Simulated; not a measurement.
**Single-point calculation, with input and output: GaH2Br**

- system: GaH2Br
- method: RKS B2PLYP (frozen core)/def2-TZVPP

The geometry comes from this level: PBE0-D4/def2-TZVP.

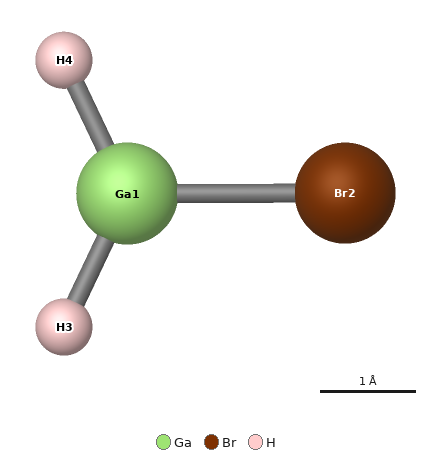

*The structure as given in the input (ball-and-stick view, seen on its broad side; atoms are numbered from 1 in the order of the input). Sticks mark near contacts.*

Bond lengths as drawn: Br–Ga 2.29 Å and Ga–H 1.56 Å.

### The input
```yaml
crystal:
  periodic: [false, false, false]
  atoms:
    - {symbol: Ga, position_ang: [-1.133777, -1.395964, -0.063960]}
    - {symbol: Br, position_ang: [-3.225609, -0.536818, 0.321753]}
    - {symbol: H, position_ang: [-0.701584, -1.454679, -1.558251]}
    - {symbol: H, position_ang: [-0.349035, -1.837260, 1.205915]}
basis:
  gaussian: {orbitals: def2-TZVPP}
hamiltonian: {xc: {name: B2PLYP}}
```

Hardware: 8 threads of Arm Neoverse V2, 23 GiB of memory available, shared host.

Run as:
```bash
dft run in.yaml --threads 8 --pin off --events-out ev --progress --plain --max-ram 19148MiB
```

### Output
```
Functional definition: B2PLYP
  name "B2PLYP"
  cite "Grimme, J. Chem. Phys. 124, 034108 (2006) doi:10.1063/1.2148954"
  cite "Becke, Phys. Rev. A 38, 3098 (1988) doi:10.1103/PhysRevA.38.3098"
  cite "Lee, Yang & Parr, Phys. Rev. B 37, 785 (1988) doi:10.1103/PhysRevB.37.785"
  parameter a = 0.53
  parameter c = 0.27
  exchange = (1 - a)*b88_x + a*exact_x
  correlation = (1 - c)*lyp_c + c*(mp2_os + mp2_ss)
796 factors; integrals over basis functions are off by at most 9.6e-4 eV
mean field evaluation 1: about -122432.6111 eV, gradient 1.7e1 eV
mean field evaluation 2: about -122432.6415 eV, gradient 1.7e1 eV
mean field evaluation 4: about -122433.1706 eV, gradient 1.4e0 eV
mean field evaluation 8: about -122433.1745 eV, gradient 2.4e-2 eV
mean field evaluation 16: about -122433.1745 eV, gradient 3.3e-6 eV
mean field -122433.17451205 eV, -4499.3361751316 hartree, gradient 3.3e-6 eV, S^2 0.000000; 0 other end points of the search recorded, 0 dependent functions left out
18 core orbitals not correlated: weight in the atoms' cores, before any rotation towards them, 1.000 or more for the frozen orbitals, at most 0.000 for the correlated occupied ones
reference -122433.17465188 eV, -4499.3361802700 hartree; 16, 16 occupied and 90, 90 virtual orbitals, 796 factors
second order -16.56718699 eV of doubles, -0.00000000 eV of singles
Total energy: -122437.64779236 eV, -4499.5005651510 hartree
```

### Results in brief

```csv
quantity,value
outcome,converged
total energy,−122437.6478 eV
mean-field energy,−122433.1747 eV
SCF solution under orbital rotations,stable
wall time,0.8 s (CPU time 5.1 s)
peak memory,0.46 GiB
```
